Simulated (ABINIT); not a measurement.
## RbH (Fm-3m): G0W0 in ABINIT against the screening cutoff in the self-energy

How does the gap of RbH (Fm-3m) converge in the screening cutoff in the self-energy?

Main program and level: ABINIT 10.8.3; LDA and many-body steps on it, plane waves.

The database entry behind the starting cell differs from later determinations by our own check (0.1 to 0.3 % short, probably kX units), so it need not match the best structure at ambient conditions.

### 1. The structure

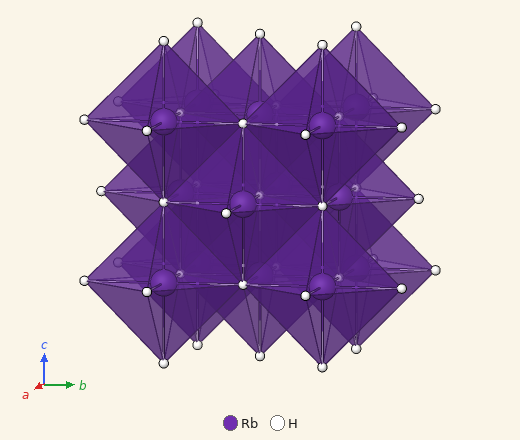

The starting structure, seen slightly off an axis (rubidium purple, hydrogen white). This picture shows the conventional cell, with its axes. Some periodic images of atoms are drawn too.

The cell and positions come from the Crystallography Open Database and are kept as given unless a step says otherwise.

### 2. Screening, 4×4×4 mesh, 129 bands, screening to 176.9 eV

This step: ABINIT 10.8.3; RPA screening on LDA, plane waves, norm-conserving pseudopotentials.

The RPA dielectric matrix is built and inverted for each q.

run.abi reads:

```
acell 3*1.0 Angstrom
rprim 
  0.000000000000 3.018500000000 3.018500000000
  3.018500000000 0.000000000000 3.018500000000
  3.018500000000 3.018500000000 0.000000000000
ntypat 2
znucl 37 1
natom 2
typat 1 2
xred 
  0.000000000000 0.000000000000 0.000000000000
  0.500000000000 0.500000000000 0.500000000000
pp_dirpath "pseudos"
pseudos "Rb.upf, H.upf"
ecut 31
ngkpt 4 4 4
nshiftk 1
shiftk 0 0 0
kptopt 1
chksymbreak 0
istwfk *1
occopt 1
irdwfk 1
optdriver 3
nband 129
ecuteps 6.5
inclvkb 2
awtr 1
symchi 1
indata_prefix "in"
outdata_prefix "out"
tmpdata_prefix "tmp"
```

Started as:

```
> OMP_NUM_THREADS=1 mpirun -n 4 abinit run.abi > log
```

Output:

```text
.Version 10.8.3 of ABINIT. v10.8.2 released Aug 2026.

 Symmetries : space group Fm -3 m (#225); Bravais cF (face-center cubic)
[... echo of the input left out ...]
== DATASET  1 ==================================================================
-   mpi_nproc: 4, omp_nthreads: 1 (-1 if OMP is not activated)

--- !DatasetInfo
iteration_state: {dtset: 1, }
dimensions: {natom: 2, nkpt: 8, mband: 129, nsppol: 1, nspinor: 1, nspden: 1, mpw: 3119, }
cutoff_energies: {ecut:  31.0, pawecutdg:  -1.0, }
electrons: {nelect:   1.00000000E+01, charge:   0.00000000E+00, occopt:   1.00000000E+00, tsmear:   1.00000000E-02, }

 SCREENING: Calculation of the susceptibility and dielectric matrices

 Based on a program developped by R.W. Godby, V. Olevano, G. Onida, and L. Reining.
 Incorporated in ABINIT by V. Olevano, G.-M. Rignanese, and M. Torrent.
.Using double precision arithmetic ; gwpc =  8

[... cell and pseudopotentials left out ...]
--------------------------------------------------------------------------------

 ==== K-mesh for the wavefunctions ====
 Number of points in the irreducible wedge :     8
[... list of points left out ...]
 Together with 48 symmetry operations and time-reversal symmetry
 yields    64 points in the full Brillouin Zone.

 ==== Q-mesh for the screening function ====
 Number of points in the irreducible wedge :     8
[... list of points left out ...]
 Together with 48 symmetry operations and time-reversal symmetry
 yields    64 points in the full Brillouin Zone.

 setmesh: FFT mesh size selected  =    30x   30x   30
          total number of points  =        27000

 vcoul_init : cutoff-mode = AUXILIARY_FUNCTION
 q-points for optical limit:   1
     1)      0.000010    0.000020    0.000030

- screening: taking advantage of time-reversal symmetry
- Maximum band index for partially occupied states nbvw = 5
- Remaining bands to be divided among processors   nbcw = 124
- Number of bands treated by each node ~31

 Number of electrons calculated from density =   10.0000; Expected =   10.0000
 average of density, n =  0.026940
 r_s =    2.0694
 omega_plasma =   15.8327 [eV]

 calculating chi0 at frequencies [eV] :
  1    0.000000E+00    0.000000E+00
  2    0.000000E+00    1.583272E+01

--------------------------------------------------------------------------------
  q-point number  1        q = ( 0.000000, 0.000000, 0.000000) [r.l.u.]
--------------------------------------------------------------------------------
[... chi0 elements left out ...]
 For q-point:  0.000010 0.000020 0.000030
  dielectric constant =   2.9006
  dielectric constant without local fields =   3.3193

  Average fulfillment of the sum rule on Im[epsilon] for q-point    1 :     90.27  [%]
[... wings left out ...]
  q-point number  2        q = ( 0.250000, 0.000000, 0.000000) [r.l.u.]
--------------------------------------------------------------------------------
[... chi0 elements left out ...]
  Average fulfillment of the sum rule on Im[epsilon] for q-point    2 :     95.62  [%]

 [... 6 further q-points ...]
```

It took 16 s on 4 MPI ranks of Arm Neoverse V2, shared host; peak memory 0.89 GiB.

Numbers from this step:

| Property | Result |
| --- | --- |
| ε∞ with local fields, on this mesh, along the program's q direction | 2.901 |
| the same without local fields | 3.319 |
| plasma frequency | 15.83 eV |
| plane waves in the screening matrix | 283 |

Local fields lower ε∞ by 13 %.

### 3. 0.7 Ha

This step: G0W0 on LDA, plane waves, norm-conserving pseudopotentials.

run.abi: that of step 2 with these lines changed.

```diff
@@ -23,8 +23,17 @@
 irdwfk 1
-optdriver 3
+optdriver 4
 nband 129
-ecuteps 6.5
-inclvkb 2
-awtr 1
-symchi 1
+gwcalctyp 0
+ecutsigx 31
+symsigma 1
+nkptgw 2
+kptgw 
+  0.5000000000 0.0000000000 0.0000000000
+  0.0000000000 0.0000000000 0.0000000000
+bdgw 
+  3 8
+  2 9
+ecuteps 0.7
+irdscr 1
+ppmodel 1
 indata_prefix "in"
```

Output:

```text
.Version 10.8.3 of ABINIT. v10.8.2 released Aug 2026.

 Symmetries : space group Fm -3 m (#225); Bravais cF (face-center cubic)
[... echo of the input left out ...]
== DATASET  1 ==================================================================
-   mpi_nproc: 4, omp_nthreads: 1 (-1 if OMP is not activated)

--- !DatasetInfo
iteration_state: {dtset: 1, }
dimensions: {natom: 2, nkpt: 8, mband: 129, nsppol: 1, nspinor: 1, nspden: 1, mpw: 3119, }
cutoff_energies: {ecut:  31.0, pawecutdg:  -1.0, }
electrons: {nelect:   1.00000000E+01, charge:   0.00000000E+00, occopt:   1.00000000E+00, tsmear:   1.00000000E-02, }

 SIGMA: Calculation of the GW corrections

 Based on a program developped by R.W. Godby, V. Olevano, G. Onida, and L. Reining.
 Incorporated in ABINIT by V. Olevano, G.-M. Rignanese, and M. Torrent.
.Using double precision arithmetic ; gwpc =  8

[... cell and pseudopotentials left out ...]
--------------------------------------------------------------------------------

 ==== K-mesh for the wavefunctions ====
 Number of points in the irreducible wedge :     8
[... list of points left out ...]
 Together with 48 symmetry operations and time-reversal symmetry
 yields    64 points in the full Brillouin Zone.

 ==== Q-mesh for screening function ====
 Number of points in the irreducible wedge :     8
[... list of points left out ...]
 Together with 48 symmetry operations and time-reversal symmetry
 yields    64 points in the full Brillouin Zone.

 vcoul_init : cutoff-mode = AUXILIARY_FUNCTION
 q-points for optical limit:   1
     1)      0.000010    0.000020    0.000030
 setmesh: FFT mesh size selected  =    45x   45x   45
          total number of points  =        91125

 Number of electrons calculated from density =   10.0000; Expected =   10.0000
 average of density, n =  0.026940
 r_s =    2.0694
 omega_plasma =   15.8327 [eV]

 === KS Band Gaps ===
  >>>> For spin  1
   Minimum direct gap =   2.5356 [eV], located at k-point      :   0.5000  0.0000  0.0000
   Fundamental gap    =   2.5356 [eV], Top of valence bands at :   0.5000  0.0000  0.0000
                                       Bottom of conduction at :   0.5000  0.0000  0.0000
 SIGMA fundamental parameters:
 PLASMON POLE MODEL  1
 number of plane-waves for SigmaX                 3119
 number of plane-waves for SigmaC and W             15
 number of plane-waves for wavefunctions          3119
 number of bands                                   129
 number of independent spin polarizations            1
 number of spinorial components                      1
 number of k-points in IBZ                           8
 number of q-points in IBZ                           8
 number of symmetry operations                      48
 number of k-points in BZ                           64
 number of q-points in BZ                           64
 number of frequencies for dSigma/dE                 9
 frequency step for dSigma/dE [eV]                0.25
 number of omega for Sigma on real axis              0
 max omega for Sigma on real axis  [eV]           0.00
 zcut for avoiding poles [eV]                     0.10

 EPSILON^-1 parameters (SCR file):
 dimension of the eps^-1 matrix on file            283
 dimension of the eps^-1 matrix used                15
 number of plane-waves for wavefunctions          3119
 number of bands                                   129
 number of q-points in IBZ                           8
 number of frequencies                               2
 number of real frequencies                          1
 number of imag frequencies                          1

 matrix elements of self-energy operator (all in [eV])

 Perturbative Calculation

--- !SelfEnergy_ee
iteration_state: {dtset: 1, }
kpoint     : [   0.500,    0.000,    0.000, ]
spin       : 1
KS_gap     :    2.536
QP_gap     :    4.825
Delta_QP_KS:    2.289
data: !SigmaeeData |
     Band     E0 <VxcDFT>   SigX SigC(E0)      Z dSigC/dE  Sig(E)    E-E0       E
        3 -10.629 -15.147 -20.890   2.915   0.803  -0.245 -17.418  -2.271 -12.900
        4 -10.629 -15.147 -20.890   2.915   0.803  -0.245 -17.418  -2.271 -12.900
        5  -0.550 -10.050 -13.445   1.778   0.812  -0.232 -11.362  -1.312  -1.862
        6   1.985  -6.866  -2.799  -2.899   0.837  -0.194  -5.889   0.977   2.962
        7   5.472  -8.410  -3.519  -3.081   0.831  -0.203  -6.905   1.506   6.978
        8   5.472  -8.410  -3.519  -3.081   0.831  -0.203  -6.905   1.506   6.978

--- !SelfEnergy_ee
iteration_state: {dtset: 1, }
kpoint     : [   0.000,    0.000,    0.000, ]
spin       : 1
KS_gap     :    8.543
QP_gap     :   11.118
Delta_QP_KS:    2.575
data: !SigmaeeData |
     Band     E0 <VxcDFT>   SigX SigC(E0)      Z dSigC/dE  Sig(E)    E-E0       E
[...]
7   6.044  -8.470  -3.307  -3.289   0.826  -0.211  -6.922   1.548   7.591
        8   6.044  -8.470  -3.307  -3.289   0.826  -0.211  -6.922   1.548   7.591
        9   6.044  -8.470  -3.307  -3.289   0.826  -0.211  -6.922   1.548   7.591

== END DATASET(S) ==============================================================
================================================================================

 -outvars: echo values of variables after computation  --------
           etotal      0.0000000000E+00
            nband         129
             nkpt           8
          spgroup         225
 [... the other variables as echoed above ...]

 Calculation completed.
```

Wall time 3.3 s (4 MPI ranks); peak memory 0.61 GiB; 13 s of CPU time.

Numbers from this step:

```yaml
g0w0_gap_on_the_points_computed: 4.824 eV
starting_gap_on_the_mesh: 2.536 eV
k_of_the_valence_top: 0.5, 0, 0
k_of_the_conduction_bottom: 0.5, 0, 0
z_at_the_valence_top: 0.812
z_at_the_conduction_bottom: 0.837
least_direct_g0w0_gap_on_the_computed_points: 4.824 eV
```

### 4. 1.3 Ha

run.abi: that of step 3 with these lines changed.

```diff
@@ -35,3 +35,3 @@
   2 9
-ecuteps 0.7
+ecuteps 1.3
 irdscr 1
```

Output:

```text
.Version 10.8.3 of ABINIT. v10.8.2 released Aug 2026.

 Symmetries : space group Fm -3 m (#225); Bravais cF (face-center cubic)
[... echo of the input left out ...]
== DATASET  1 ==================================================================
-   mpi_nproc: 4, omp_nthreads: 1 (-1 if OMP is not activated)

--- !DatasetInfo
iteration_state: {dtset: 1, }
dimensions: {natom: 2, nkpt: 8, mband: 129, nsppol: 1, nspinor: 1, nspden: 1, mpw: 3119, }
cutoff_energies: {ecut:  31.0, pawecutdg:  -1.0, }
electrons: {nelect:   1.00000000E+01, charge:   0.00000000E+00, occopt:   1.00000000E+00, tsmear:   1.00000000E-02, }

 SIGMA: Calculation of the GW corrections

 Based on a program developped by R.W. Godby, V. Olevano, G. Onida, and L. Reining.
 Incorporated in ABINIT by V. Olevano, G.-M. Rignanese, and M. Torrent.
.Using double precision arithmetic ; gwpc =  8

[... cell and pseudopotentials left out ...]
--------------------------------------------------------------------------------

 ==== K-mesh for the wavefunctions ====
 Number of points in the irreducible wedge :     8
[... list of points left out ...]
 Together with 48 symmetry operations and time-reversal symmetry
 yields    64 points in the full Brillouin Zone.

 ==== Q-mesh for screening function ====
 Number of points in the irreducible wedge :     8
[... list of points left out ...]
 Together with 48 symmetry operations and time-reversal symmetry
 yields    64 points in the full Brillouin Zone.

 vcoul_init : cutoff-mode = AUXILIARY_FUNCTION
 q-points for optical limit:   1
     1)      0.000010    0.000020    0.000030
 setmesh: FFT mesh size selected  =    45x   45x   45
          total number of points  =        91125

 Number of electrons calculated from density =   10.0000; Expected =   10.0000
[...]
number of omega for Sigma on real axis              0
 max omega for Sigma on real axis  [eV]           0.00
 zcut for avoiding poles [eV]                     0.10

 EPSILON^-1 parameters (SCR file):
 dimension of the eps^-1 matrix on file            283
 dimension of the eps^-1 matrix used                27
 number of plane-waves for wavefunctions          3119
 number of bands                                   129
 number of q-points in IBZ                           8
 number of frequencies                               2
 number of real frequencies                          1
 number of imag frequencies                          1

 matrix elements of self-energy operator (all in [eV])

 Perturbative Calculation

--- !SelfEnergy_ee
iteration_state: {dtset: 1, }
kpoint     : [   0.500,    0.000,    0.000, ]
spin       : 1
KS_gap     :    2.536
QP_gap     :    4.852
Delta_QP_KS:    2.317
data: !SigmaeeData |
     Band     E0 <VxcDFT>   SigX SigC(E0)      Z dSigC/dE  Sig(E)    E-E0       E
        3 -10.629 -15.147 -20.890   2.937   0.794  -0.259 -17.376  -2.229 -12.858
        4 -10.629 -15.147 -20.890   2.937   0.794  -0.259 -17.376  -2.229 -12.858
        5  -0.550 -10.050 -13.445   1.666   0.801  -0.248 -11.436  -1.385  -1.936
[...]
--- !SelfEnergy_ee
iteration_state: {dtset: 1, }
kpoint     : [   0.000,    0.000,    0.000, ]
spin       : 1
KS_gap     :    8.543
QP_gap     :   11.096
Delta_QP_KS:    2.553
data: !SigmaeeData |
     Band     E0 <VxcDFT>   SigX SigC(E0)      Z dSigC/dE  Sig(E)    E-E0       E
[...]
8   6.044  -8.470  -3.307  -3.356   0.824  -0.214  -6.981   1.489   7.532
        9   6.044  -8.470  -3.307  -3.356   0.824  -0.214  -6.981   1.489   7.532

== END DATASET(S) ==============================================================
================================================================================

 -outvars: echo values of variables after computation  --------
           etotal      0.0000000000E+00
            nband         129
             nkpt           8
          spgroup         225
 [... the other variables as echoed above ...]

 Calculation completed.
```

Elapsed: 2.9 s, on 4 MPI ranks; peak memory 0.19 GiB; 11 s of CPU time.

Numbers from this step:

```yaml
g0w0_gap_on_the_points_computed: 4.852 eV
starting_gap_on_the_mesh: 2.536 eV
k_of_the_valence_top: 0.5, 0, 0
k_of_the_conduction_bottom: 0.5, 0, 0
z_at_the_valence_top: 0.801
z_at_the_conduction_bottom: 0.836
least_direct_g0w0_gap_on_the_computed_points: 4.852 eV
```

### 5. 2.3 Ha

The self-energy is evaluated for the states that the input lists, and the levels follow from it, in one-shot runs by the linearised quasiparticle equation.

run.abi: that of step 4 with these lines changed.

```diff
@@ -35,3 +35,3 @@
   2 9
-ecuteps 1.3
+ecuteps 2.3
 irdscr 1
```

Output:

```text
.Version 10.8.3 of ABINIT. v10.8.2 released Aug 2026.

 Symmetries : space group Fm -3 m (#225); Bravais cF (face-center cubic)
[... echo of the input left out ...]
== DATASET  1 ==================================================================
-   mpi_nproc: 4, omp_nthreads: 1 (-1 if OMP is not activated)

--- !DatasetInfo
iteration_state: {dtset: 1, }
dimensions: {natom: 2, nkpt: 8, mband: 129, nsppol: 1, nspinor: 1, nspden: 1, mpw: 3119, }
cutoff_energies: {ecut:  31.0, pawecutdg:  -1.0, }
[...]
Band     E0 <VxcDFT>   SigX SigC(E0)      Z dSigC/dE  Sig(E)    E-E0       E
[...]
8   6.044  -8.470  -3.307  -3.424   0.822  -0.217  -7.041   1.429   7.473
        9   6.044  -8.470  -3.307  -3.424   0.822  -0.217  -7.041   1.429   7.473

== END DATASET(S) ==============================================================
================================================================================

 -outvars: echo values of variables after computation  --------
           etotal      0.0000000000E+00
            nband         129
             nkpt           8
          spgroup         225
 [... the other variables as echoed above ...]

 Calculation completed.
```

Wall time 3.4 s (4 MPI ranks); peak memory 0.65 GiB.

Numbers from this step:

```yaml
g0w0_gap_on_the_points_computed: 4.944 eV
starting_gap_on_the_mesh: 2.536 eV
k_of_the_valence_top: 0.5, 0, 0
k_of_the_conduction_bottom: 0.5, 0, 0
least_direct_g0w0_gap_on_the_computed_points: 4.944 eV
```

The gap on the mesh goes from 2.54 eV to 4.94 eV, a correction of +2.41 eV.

### 6. 3.2 Ha

run.abi: that of step 5 with these lines changed.

```diff
@@ -35,3 +35,3 @@
   2 9
-ecuteps 2.3
+ecuteps 3.2
 irdscr 1
```

Output:

```text
.Version 10.8.3 of ABINIT. v10.8.2 released Aug 2026.

 Symmetries : space group Fm -3 m (#225); Bravais cF (face-center cubic)
[... echo of the input left out ...]
== DATASET  1 ==================================================================
-   mpi_nproc: 4, omp_nthreads: 1 (-1 if OMP is not activated)

--- !DatasetInfo
iteration_state: {dtset: 1, }
dimensions: {natom: 2, nkpt: 8, mband: 129, nsppol: 1, nspinor: 1, nspden: 1, mpw: 3119, }
cutoff_energies: {ecut:  31.0, pawecutdg:  -1.0, }
[...]
Band     E0 <VxcDFT>   SigX SigC(E0)      Z dSigC/dE  Sig(E)    E-E0       E
[...]
8   6.044  -8.470  -3.307  -3.430   0.821  -0.218  -7.048   1.423   7.466
        9   6.044  -8.470  -3.307  -3.430   0.821  -0.218  -7.048   1.423   7.466

== END DATASET(S) ==============================================================
================================================================================

 -outvars: echo values of variables after computation  --------
           etotal      0.0000000000E+00
            nband         129
             nkpt           8
          spgroup         225
 [... the other variables as echoed above ...]

 Calculation completed.
```

Elapsed: 5.4 s, on 4 MPI ranks; peak memory 0.6 GiB; 21 s of CPU time.

Numbers from this step:

* G0W0 gap on the points computed: 5.035 eV
* starting gap on the mesh: 2.536 eV
* k of the valence top: 0.5, 0, 0
* k of the conduction bottom: 0.5, 0, 0
* least direct G0W0 gap on the computed points: 5.035 eV

Against the run before, the gap moves by +0.091 eV.

(Part 1 of 2 ends here.)

[Paths, hosts, dates, memory and timing lines, banners, echoed tables and standing remarks are left out of the program output.]

[Logs are printed without paths, hosts, clocks, repeated set-up lines and the standing remarks that a program may print on its own settings, such as how far it seeks lower states.]

[Runs of the session that timed out or met a known fault of the program may be left out.]

[Hosts, paths, dates, database ids (printed as entryN), source tags and the programs' standing remarks are cut or masked in the printed files.]

[G0W0 gaps are taken among the corrected bands and points alone; a level outside them can change the order at an edge.]

[Where the unnamed code stands beside ABINIT at settings called matched, ABINIT's density can come from a denser mesh and the files from another edition; pairs whose starting gaps differed by over 0.03 eV were left out, so agreement reads better than it is.]
